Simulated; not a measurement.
# How many bands does the GW gap of SnS (Pnma) need?, part 2 of 2

Aim: see how the G0W0 gap of SnS (Pnma) on PBE moves with empty bands and screening cutoff, and what each rung costs.

G0W0 on PBE, plane waves, PAW. Known limits of the many-body steps: not at the basis limit; no spin-orbit coupling; coarse k mesh.

So far. Step 4 (1061 empty bands, screening to 180 eV): Against the run with 2×4×4 mesh, 493 empty bands, screening to 108 eV, the gap moves by +0.09 eV. Step 5 (Changing the frequency model: 2×4×4 mesh, 1061 empty …): Against the run with 2×4×4 mesh, 1061 empty bands, screening to 180 eV, the gap moves by −0.04 eV.

**6. Changing the files and raising the bands: 2×4×4 mesh, 1573 empty bands, screening to 234 eV, hard PAW files**

Other atomic data (hard PAW) test the pseudisation: the cutoff goes from 420 to 640 eV and the valence electrons from 80 to 112, which opens shells that were frozen. Bands and screening cutoff change too, so the step is no clean test of the files.

Contents of input.yaml:

```yaml
crystal:
  lattice:
    - [11.2, 0.0, 0.0]
    - [0.0, 3.987, 0.0]
    - [0.0, 0.0, 4.334]
  atoms:
    - { symbol: Sn, position: [0.1194, 0.25, 0.1198] }
    - { symbol: Sn, position: [0.3806, 0.75, 0.6198] }
    - { symbol: Sn, position: [0.6194, 0.25, 0.3802] }
    - { symbol: Sn, position: [0.8806, 0.75, 0.8802] }
    - { symbol: S, position: [0.8508, 0.25, 0.4793] }
    - { symbol: S, position: [0.6492, 0.75, 0.9793] }
    - { symbol: S, position: [0.3508, 0.25, 0.0207] }
    - { symbol: S, position: [0.1492, 0.75, 0.5207] }
kpoints:
  mp_grid: { grid: [2, 4, 4] }
hamiltonian:
  xc: pbe
  pseudopotentials: { kind: paw, source: dft }
scf:
  occupations: { method: fixed }
gw:
  n_empty_bands: 1573
  ecut_chi: 234.0
  qp_bands: [v2, c2]
  qp_kpoints: band_edges
  screening: { model: contour_deformation }
```

The run is started by

```bash
dft run input.yaml --threads 2 --pin off --max-ram 92160MiB --backend cuda --events-out ev --progress --plain --runs-dir out --devices 1 --max-vram 13GiB  # rebuilt from the run's record
```

Numbers of over 12 decimals in the logs are rounded to 6 here.

Output:

```text
GPUs: using 1 of 1 available (devices: 1).
[...]
GPU FFT provider: cuFFT
GPU libraries: cuBLAS 13.8.2, cuFFT 12.4.0, cuSOLVER 12.3.4
Crystal: 8 atoms, lattice volume = 193.532 Å³
Basis set: ecut = 640 eV, 7095 PW (Γ)
Bands: 68, of which v1, the nominal top of the filled ones, is band 56 counted from 1 (55 counted from 0)
Symmetry: 8 space group operations
[...]
k-points: 18 of 32
[...]
1    58     10.9756    -8.7131    -3.7198   -12.3122  0.7726    10.8552    10.8549  root
[...]
15    55      8.3862   -15.4277     0.9381   -13.9050  0.7465     7.7941     7.8016  root
    15    56      8.3862   -15.4277     0.9381   -13.9050  0.7465     7.7941     7.8016  root
    15    57     11.1225    -9.4211    -3.7234   -13.0348  0.7654    11.0130    11.0127  root
    15    58     11.1225    -9.4211    -3.7234   -13.0348  0.7654    11.0130    11.0127  root
[key lines of the parts left out:]
SCF converged after 8 iterations
Free energy (F): -42512.755864 eV
Fermi energy:    9.425168 eV
```

Elapsed: 4.4 min, on 1 × NVIDIA H100 80GB HBM3 (shared by 6 runs) with 2 threads of AMD EPYC 7R13 (Zen 3), shared host; peak memory 12 GiB.

This step gave:

```yaml
bands_summed: 1629
rpa_eps_infinity_on_this_mesh_eigenvalues: 12.50, 13.14, 17.35
plane_waves_in_the_screening_matrix: 1557
g0w0_gap_on_the_mesh: 1.377 eV
k_of_the_valence_top: -0.5, 0, -0.5
k_of_the_conduction_bottom: 0, 0, 0
starting_gap_on_the_mesh: 0.9906 eV
least_direct_g0w0_gap_on_the_computed_points: 1.824 eV
```

Against the run with 2×4×4 mesh, 1061 empty bands, screening to 180 eV, the gap moves by +0.008 eV.

**7. The runs together**

Times are wall times on 1 × NVIDIA H100 80GB HBM3 (shared by 6 runs) with 2 threads of AMD EPYC 7R13 (Zen 3), shared host, good to a factor of about two.

```tsv
mesh	files	frequency	bands summed	cutoff (eV)	start (eV)	G0W0 (eV)	time	host memory (GiB)
2×4×4	default PAW	contour deformation	214	54	0.989	1.163	20 s	1.5
2×4×4	default PAW	contour deformation	533	108	0.989	1.282	40 s	2.5
2×4×4	default PAW	contour deformation	1101	180	0.989	1.369	55 s	5.4
2×4×4	default PAW	plasmon pole	1101	180	0.989	1.328	2.1 min	6.2
2×4×4	hard PAW	contour deformation	1629	234	0.991	1.377	4.4 min	12
```

The parts of the quasiparticle energy at the two band edges (eV; QP = start + Σx + Σc − Vxc):

```tsv
run	edge	start	Σx	Σc	Vxc	Z	QP
214 bands	valence top	8.23	-16.10	0.83	-15.43	0.76	8.39
214 bands	conduction bottom	9.22	-8.23	-3.16	-11.73	0.78	9.56
533 bands	valence top	8.23	-16.10	0.42	-15.43	0.76	7.98
533 bands	conduction bottom	9.22	-8.23	-3.46	-11.73	0.78	9.26
1101 bands	valence top	8.23	-16.10	0.19	-15.43	0.76	7.76
1101 bands	conduction bottom	9.22	-8.23	-3.59	-11.73	0.78	9.12
```

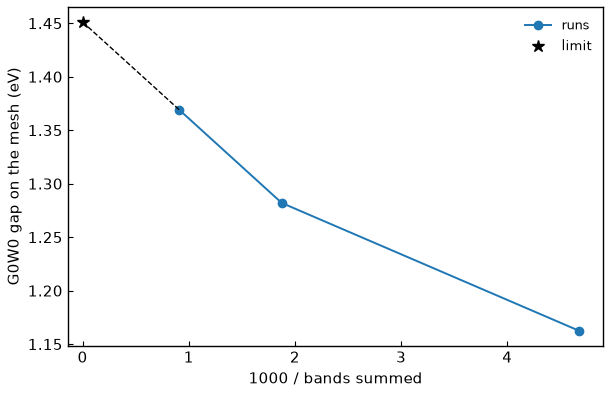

The gap against one over the number of bands; the dashed line carries the two highest rungs to the limit.

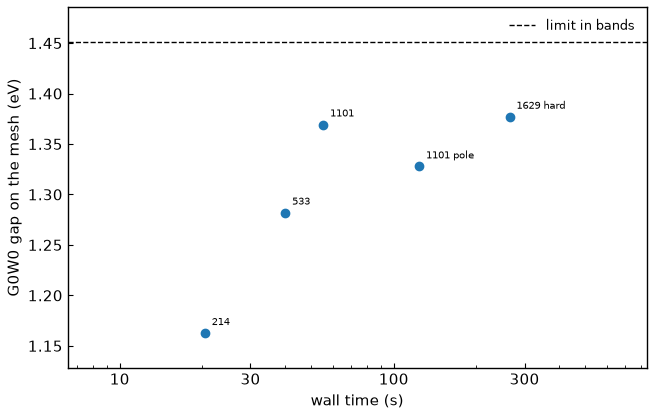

Result against wall time.

**8. Summary of results**

| Quantity | Value |
| --- | --- |
| 214 bands, 54 eV | 1.163 eV |
| 533 bands, 108 eV | 1.282 eV |
| 1101 bands, 180 eV | 1.369 eV |
| estimated limit in bands and cutoff | 1.45 eV |
| mesh and start | 2×4×4, PBE |

In words: A line in one over the bands through the two highest rungs gives 1.45 eV, +0.08 eV from the top rung; the pair below gives 1.36 eV, so the estimate is still climbing. The rungs stand 0.29 eV (214 bands), 0.17 eV (533 bands) and 0.08 eV (1101 bands) from it. From 214 to 1101 bands the gap moves by +0.21 eV while the time grows 2.7-fold. Σc changes by −0.64 eV at the valence top and −0.43 eV at the conduction bottom, so the levels themselves move more than the gap between them. The plasmon-pole model gives −0.04 eV against contour deformation, 11 % of the correction, and saved no time in this program. With hard PAW files and 1629 bands the gap is 1.38 eV; the line for the default PAW files gives 1.40 eV at that count, a difference of −0.02 eV that holds the line's own error too. The cheapest rung within 0.1 eV of this estimate is that with 1101 bands (55 s). The 2×4×4 mesh misses a band edge: over a band path and its finer mesh (run apart) the PBE gap is 0.77 eV, so the G0W0 gap over the zone may lie about 0.22 eV below its value on the mesh. The 2×4×4 mesh is coarse for this cell (its supercell is 16 Å along the shortest edge). The RPA ε∞ on it, from the PBE start, is 12.51, 13.14 and 17.36; such meshes misread the long-range screening, most where the gap is narrow. The many-body steps are scalar-relativistic: spin-orbit coupling is not in them.

[Paths, hosts, dates, memory and timing lines, banners, echoed tables and standing remarks are left out of the program output.]

[Logs are printed without paths, hosts, clocks, repeated set-up lines and the standing remarks that a program may print on its own settings, such as how far it seeks lower states.]

[Runs of the session that timed out or met a known fault of the program may be left out.]

[Cells called generated may have been cut or substituted from an entry of the Crystallography Open Database or the Materials Project.]

[Hosts, paths, dates, database ids (printed as entryN), source tags and the programs' standing remarks are cut or masked in the printed files.]
